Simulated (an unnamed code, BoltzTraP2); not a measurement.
# Band extrema and thermoelectric coefficients of Ga2O3, part 2 of 4

Aim: where do the bands of Ga2O3 have their extrema, how heavy are electrons and holes, and what Seebeck coefficient follows?

unnamed code; DFT LDA, scalar-relativistic, plane waves, PAW.

So far. Step 2 (A first look on a coarse mesh): The cell starts stretched (-4.1 GPa), and the mesh shows a gap of 2.33 eV.

**4. Band mesh and path**

Transport needs the bands over the whole zone. They are solved at fixed density on 10×10×6 points, with empty bands.

Input file input.yaml:

```yaml
crystal:
  lattice:
    - [6.107, -1.51855, 0.0]
    - [6.107, 1.51855, 0.0]
    - [-1.385989, 0.0, 5.630009]
  atoms:
    - { symbol: Ga, position: [0.0904646247, 0.0904646247, 0.7949554215] }
    - { symbol: Ga, position: [0.9095353753, 0.9095353753, 0.2050445785] }
    - { symbol: Ga, position: [0.6584130684, 0.6584130684, 0.3147554363] }
    - { symbol: Ga, position: [0.3415869316, 0.3415869316, 0.6852445637] }
    - { symbol: O, position: [0.1632964214, 0.1632964214, 0.1099554205] }
    - { symbol: O, position: [0.8367035786, 0.8367035786, 0.8900445795] }
    - { symbol: O, position: [0.1736399172, 0.1736399172, 0.563839068] }
    - { symbol: O, position: [0.8263600828, 0.8263600828, 0.436160932] }
    - { symbol: O, position: [0.4959127561, 0.4959127561, 0.2569531168] }
    - { symbol: O, position: [0.5040872439, 0.5040872439, 0.7430468832] }
kpoints:
  mp_grid: { grid: [10, 10, 6] }
  band_path:
    path:
      - [[0.0, 0.0, 0.0], [-0.2663944, 0.2663944, 0.0]]
      - [[-0.7336056, -0.2663944, 0.0], [-0.5, -0.5, 0.0], [0.0, 0.0, 0.0], [-0.5, -0.5, 0.5], [-0.74186107, -0.25813893, 0.5]]
      - [[-0.25813893, 0.25813893, 0.5], [0.0, 0.0, 0.5], [0.0, 0.0, 0.0]]
      - [[-0.5, 0.0, 0.5], [0.0, 0.0, 0.0], [-0.5, 0.0, 0.0]]
    npoints: 8
hamiltonian:
  xc: lda
scf:
  occupations: { method: gaussian, width: 0.01 }
  n_extra_bands: 16
output:
  eigenvalues: true
  boltztrap: { nscf_kmesh: [10, 10, 6] }
checkpoint:
  read: start.run
  write: ck
  compress: false
  write_wavefunctions: false
  write_every: 100000
```

On the command line:

```
> dft run input.yaml --threads 4 --pin off --max-ram 10240MiB --backend cpu --events-out ev --progress --plain --runs-dir out
```

Numbers of over 12 decimals in the logs are rounded to 6 here.

What it wrote:

```text
[...]
Crystal: 10 atoms, lattice volume = 104.423 Å³
Basis set: ecut = 420 eV, 2037 PW (Γ), FFT grids on a1−a2, a2, a3
Bands: 60, of which v1, the nominal top of the filled ones, is band 44 counted from 1 (43 counted from 0)
Symmetry: 4 space group operations
[...]
k-points: 172 of 600
[...]
SCF iter   1: F=—  HF=-18163.876773 eV  |F-HF|=—  |Δ(HF+E_count)|=         —  Δρ=7.30e-7  dr2=5.64e-10  ethr=3.72e-8  ⟨swp⟩=3.1  Hψ=67494  notcnv=0
eigensolver tolerance schedule: the retry pair's looser diagonalisation over-reported the residual by 57952.96 of it (diagonalisation noise at 2.27 of the residual, at the tolerance the schedule requests for it); recorded, not acted on — ethr = c·dr2/N_el stays at c = 1.0e-1
[...]
SCF iter   2: F=-18163.876773 eV  HF=-18163.876773 eV  |F-HF|=4.37e-11  |Δ(HF+E_count)|=   4.26e-8  Δρ=3.33e-7  dr2=1.33e-10  ethr=1.00e-12  ⟨swp⟩=5.3  Hψ=31735  notcnv=0
SCF 1 converged in 2 iterations: F = -18163.876773 eV  dr2 = 1.33e-10
[...]
NSCF: frozen V_eff on 76 k-points
[...]
SCF converged after 2 iterations
Free energy (F): -18163.876773 eV
[...]
Internal energy: -18163.876773 eV  (E = F + TS)
E sigma→0 (E₀):  -18163.876773 eV
Fermi energy:    9.002832 eV
[...]
--- Band table (eV; the first three rows and the last of 172) ---
  k-point 0: bands = [... 40 lower, 7.1585, 7.3523, 7.5395, 7.8164, 10.1668, 13.3983, 14.3955, 14.4611, ... 12 higher]
  k-point 1: bands = [... 40 lower, 7.1801, 7.2051, 7.4902, 7.5934, 10.6468, 13.5326, 14.3000, 14.5435, ... 12 higher]
  k-point 2: bands = [... 40 lower, 7.1830, 7.2667, 7.2864, 7.5477, 11.5917, 13.4030, 14.2636, 14.7076, ... 12 higher]
  k-point 171: bands = [... 40 lower, 7.1900, 7.2024, 7.2192, 7.8285, 12.9326, 13.0522, 13.9636, 14.2634, ... 12 higher]
```

It took 44 s on 4 threads of Intel Xeon at 2.50GHz (Skylake/Cascade Lake), shared host; peak memory 0.99 GiB.

Electronic bands along the path, in eV, zero at the Fermi level of the run; v1 is the highest filled band, c1 the lowest empty one:

```csv
point,v4,v3,v2,v1,c1,c2,c3,c4
Γ,-1.84,-1.65,-1.46,-1.19,1.16,4.39,5.39,5.46
C,-2.03,-1.95,-1.66,-1.28,4.44,5.15,5.64,5.79
jump to C2,-2.03,-1.95,-1.66,-1.28,4.44,5.15,5.64,5.79
Y2,-1.86,-1.85,-1.60,-1.32,3.29,3.56,4.48,5.30
Γ,-1.84,-1.65,-1.46,-1.19,1.16,4.39,5.39,5.46
M2,-1.81,-1.80,-1.78,-1.17,3.93,4.05,4.96,5.26
D,-2.34,-2.06,-2.05,-1.81,5.60,5.69,6.33,6.75
jump to D2,-2.34,-2.06,-2.05,-1.81,5.60,5.69,6.33,6.75
A,-1.82,-1.81,-1.69,-1.48,3.52,3.64,5.43,5.90
Γ,-1.84,-1.65,-1.46,-1.19,1.16,4.39,5.39,5.46
jump to L2,-2.31,-2.23,-1.92,-1.82,5.58,5.63,6.51,6.70
Γ,-1.84,-1.65,-1.46,-1.19,1.16,4.39,5.39,5.46
V2,-1.95,-1.91,-1.64,-1.28,4.30,5.21,5.92,6.14
```

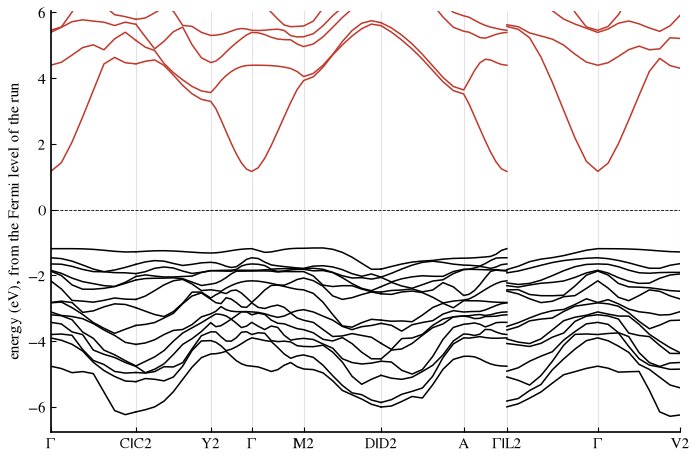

Electronic bands along the path; lines of filled and empty bands in two colours.

On this path the gap is indirect, 2.33 eV, with the valence top between M2 and D and the conduction bottom at Γ. The least direct gap is 2.35 eV.

**5. Locating the extrema**

An extremum need not lie on a mesh point. Small steps around each candidate give slope and curvature, and a Newton step moves towards the true extremum.

input.yaml, the sections that differ from step 4:

```yaml
kpoints:
  mp_grid: { grid: [10, 10, 6] }
output:
  eigenvalues: true
  eigenstates:
    kpoints:
      - [0.4, -0.5, -0.5]
      - [0.49039358, -0.40960642, -0.520514902]
      - [0.377522979, -0.477522979, -0.5]
      - [0.4, -0.5, -0.416666667]
      - [0.448024259, -0.420188433, -0.514506226]
      - [0.479811567, -0.451975741, -0.514506226]
      - [0.463917913, -0.436082087, -0.455580661]
      - [0.463917913, -0.436082087, -0.573431791]
      - [0.384106346, -0.484106346, -0.441074435]
      - [0.384106346, -0.484106346, -0.558925565]
      - [0.30960642, -0.59039358, -0.479485098]
      - [0.422477021, -0.522477021, -0.5]
      - [0.4, -0.5, -0.583333333]
      - [0.351975741, -0.579811567, -0.485493774]
      - [0.320188433, -0.548024259, -0.485493774]
      - [0.336082087, -0.563917913, -0.544419339]
      - [0.336082087, -0.563917913, -0.426568209]
      - [0.415893654, -0.515893654, -0.558925565]
      - [0.415893654, -0.515893654, -0.441074435]
# crystal, hamiltonian, scf, checkpoint: as in step 4
```

What it wrote:

```text
[...]
Crystal: 10 atoms, lattice volume = 104.423 Å³
Basis set: ecut = 420 eV, 2037 PW (Γ), FFT grids on a1−a2, a2, a3
Bands: 60, of which v1, the nominal top of the filled ones, is band 44 counted from 1 (43 counted from 0)
Symmetry: 4 space group operations
[...]
k-points: 172 of 600
[...]
SCF iter   2: F=-18163.876773 eV  HF=-18163.876773 eV  |F-HF|=4.37e-11  |Δ(HF+E_count)|=   4.26e-8  Δρ=3.33e-7  dr2=1.33e-10  ethr=1.00e-12  ⟨swp⟩=5.3  Hψ=31735  notcnv=0
SCF 1 converged in 2 iterations: F = -18163.876773 eV  dr2 = 1.33e-10
[...]
SCF converged after 2 iterations
Free energy (F): -18163.876773 eV
[...]
Internal energy: -18163.876773 eV  (E = F + TS)
E sigma→0 (E₀):  -18163.876773 eV
Fermi energy:    9.002832 eV
[...]
--- Band table (eV; the first three rows and the last of 172) ---
  k-point 0: bands = [... 40 lower, 7.1585, 7.3523, 7.5395, 7.8164, 10.1668, 13.3983, 14.3955, 14.4611, ... 12 higher]
  k-point 1: bands = [... 40 lower, 7.1801, 7.2051, 7.4902, 7.5934, 10.6468, 13.5326, 14.3000, 14.5435, ... 12 higher]
  k-point 2: bands = [... 40 lower, 7.1830, 7.2667, 7.2864, 7.5477, 11.5917, 13.4030, 14.2636, 14.7076, ... 12 higher]
  k-point 171: bands = [... 40 lower, 7.1900, 7.2024, 7.2192, 7.8285, 12.9326, 13.0522, 13.9636, 14.2634, ... 12 higher]
```

Elapsed: 25 s, on 4 threads; peak memory 0.99 GiB.

**6. Locating the extrema**

input.yaml, the sections that differ from step 5:

```yaml
output:
  eigenvalues: true
  eigenstates:
    kpoints:
      - [0.452685002, -0.456332088, -0.491411377]
      - [0.482816195, -0.426200895, -0.498249678]
      - [0.445192661, -0.448839748, -0.491411377]
      - [0.452685002, -0.456332088, -0.463633599]
      - [0.468693088, -0.429728232, -0.496246786]
      - [0.479288857, -0.440324002, -0.496246786]
      - [0.473990973, -0.435026117, -0.476604931]
      - [0.473990973, -0.435026117, -0.515888641]
      - [0.447387117, -0.451034204, -0.471769522]
      - [0.447387117, -0.451034204, -0.511053232]
      - [0.422553808, -0.486463281, -0.484573076]
      - [0.460177342, -0.463824429, -0.491411377]
      - [0.452685002, -0.456332088, -0.519189155]
      - [0.436676915, -0.482935944, -0.486575968]
      - [0.426081146, -0.472340175, -0.486575968]
      - [0.43137903, -0.477638059, -0.506217823]
      - [0.43137903, -0.477638059, -0.466934113]
      - [0.457982886, -0.461629973, -0.511053232]
      - [0.457982886, -0.461629973, -0.471769522]
# crystal, kpoints, hamiltonian, scf, checkpoint: as in step 5
```

What it wrote:

```text
[...]
Crystal: 10 atoms, lattice volume = 104.423 Å³
Basis set: ecut = 420 eV, 2037 PW (Γ), FFT grids on a1−a2, a2, a3
Bands: 60, of which v1, the nominal top of the filled ones, is band 44 counted from 1 (43 counted from 0)
Symmetry: 4 space group operations
[...]
k-points: 172 of 600
[...]
--- Band table (eV; the first three rows and the last of 172) ---
  k-point 0: bands = [... 40 lower, 7.1585, 7.3523, 7.5395, 7.8164, 10.1668, 13.3983, 14.3955, 14.4611, ... 12 higher]
  k-point 1: bands = [... 40 lower, 7.1801, 7.2051, 7.4902, 7.5934, 10.6468, 13.5326, 14.3000, 14.5435, ... 12 higher]
  k-point 2: bands = [... 40 lower, 7.1830, 7.2667, 7.2864, 7.5477, 11.5917, 13.4030, 14.2636, 14.7076, ... 12 higher]
  k-point 171: bands = [... 40 lower, 7.1900, 7.2024, 7.2192, 7.8285, 12.9326, 13.0522, 13.9636, 14.2634, ... 12 higher]
[key lines of the parts left out:]
SCF converged after 2 iterations
Free energy (F): -18163.876773 eV
Fermi energy:    9.002832 eV
```

The job ended after 24 s (4 threads; peak memory 0.99 GiB).

**7. Curvature at the band edges**

Central differences along 13 directions give the curvature at each extremum. Two step lengths are used, which the caption names.

input.yaml, the sections that differ from step 6:

```yaml
output:
  eigenvalues: true
  eigenstates:
    kpoints:
      - [0.0, 0.0, 0.0]
      - [0.007775674, 0.007775674, -0.001764696]
      - [-0.001933478, 0.001933478, 0.0]
      - [0.0, 0.0, 0.00716835]
      - [0.004131056, 0.006865407, -0.001247829]
      - [0.006865407, 0.004131056, -0.001247829]
      - [0.005498232, 0.005498232, 0.00382096]
      - [0.005498232, 0.005498232, -0.006316617]
      [... 151 more points cut here ...]
# crystal, kpoints, hamiltonian, scf, checkpoint: as in step 6
```

What it wrote:

```text
[...]
Crystal: 10 atoms, lattice volume = 104.423 Å³
Basis set: ecut = 420 eV, 2037 PW (Γ), FFT grids on a1−a2, a2, a3
Bands: 60, of which v1, the nominal top of the filled ones, is band 44 counted from 1 (43 counted from 0)
Symmetry: 4 space group operations
[...]
k-points: 172 of 600
[...]
SCF iter   2: F=-18163.876773 eV  HF=-18163.876773 eV  |F-HF|=4.37e-11  |Δ(HF+E_count)|=   4.26e-8  Δρ=3.33e-7  dr2=1.33e-10  ethr=1.00e-12  ⟨swp⟩=5.3  Hψ=31735  notcnv=0
SCF 1 converged in 2 iterations: F = -18163.876773 eV  dr2 = 1.33e-10
[...]
SCF converged after 2 iterations
Free energy (F): -18163.876773 eV
[...]
Internal energy: -18163.876773 eV  (E = F + TS)
E sigma→0 (E₀):  -18163.876773 eV
Fermi energy:    9.002832 eV
[...]
--- Band table (eV; the first three rows and the last of 172) ---
  k-point 0: bands = [... 40 lower, 7.1585, 7.3523, 7.5395, 7.8164, 10.1668, 13.3983, 14.3955, 14.4611, ... 12 higher]
  k-point 1: bands = [... 40 lower, 7.1801, 7.2051, 7.4902, 7.5934, 10.6468, 13.5326, 14.3000, 14.5435, ... 12 higher]
  k-point 2: bands = [... 40 lower, 7.1830, 7.2667, 7.2864, 7.5477, 11.5917, 13.4030, 14.2636, 14.7076, ... 12 higher]
  k-point 171: bands = [... 40 lower, 7.1900, 7.2024, 7.2192, 7.8285, 12.9326, 13.0522, 13.9636, 14.2634, ... 12 higher]
```

Wall time 39 s (4 threads); peak memory 0.99 GiB; 2.5 min of CPU time.

This step gave:

* gap: 2.325 eV
* least direct gap at the extrema: 2.350 eV

Principal masses from central differences at 0.008 and 0.03 1/Å; none where several bands meet, where no mass tensor could be fitted or where the gap at the point is too small for a parabola. Band extrema:

```csv
band,point,k1,k2,k3,valleys in the zone,degeneracy,E - E_VBM (eV),direct gap there (eV),m1 (m_e),m2 (m_e),m3 (m_e),DOS mass of one valley (m_e),conductivity mass (m_e),non-parabolicity (1/eV)
conduction,Γ,0,0,0,1,1,2.325,2.35,0.229,0.239,0.25,0.239,0.239,-
valence,"(-0.55,-0.45,0.5)",0.4528,-0.452,-0.4999,2,1,0,5.354,3.32,3.69,5.17,3.98,3.92,-
valence,Γ,0,0,0,1,1,-0.0258,2.35,-,-,-,-,-,-
```

Cartesian directions of the cell. Directional masses, by row:

```csv
band,point,branch from the edge,offset from the edge (eV),m along 100 (m_e),m along 010 (m_e),m along 001 (m_e),m along 110 (m_e),m along 101 (m_e),m along 011 (m_e),m along 111 (m_e)
conduction,Γ,1,0,0.238,0.25,0.23,0.244,0.237,0.24,0.242
valence,"(-0.55,-0.45,0.5)",1,0,3.24,3.62,5.15,3.56,3.91,4.28,3.9
valence,Γ,1,0,1.95,-,0.314,3.79,1.23,0.686,1.88
```

The refined gap is 2.325 eV, 3 meV under the value on the ground-state mesh, which misses an extremum.

(Part 2 of 4 ends here.)

[Launcher and loader lines and one remark on files are left out of these logs.]

[Logs are printed without paths, hosts, clocks, repeated set-up lines and the standing remarks that a program may print on its own settings, such as how far it seeks lower states.]

[Hosts, paths, dates, database ids (printed as entryN), source tags and the programs' standing remarks are cut or masked in the printed files.]
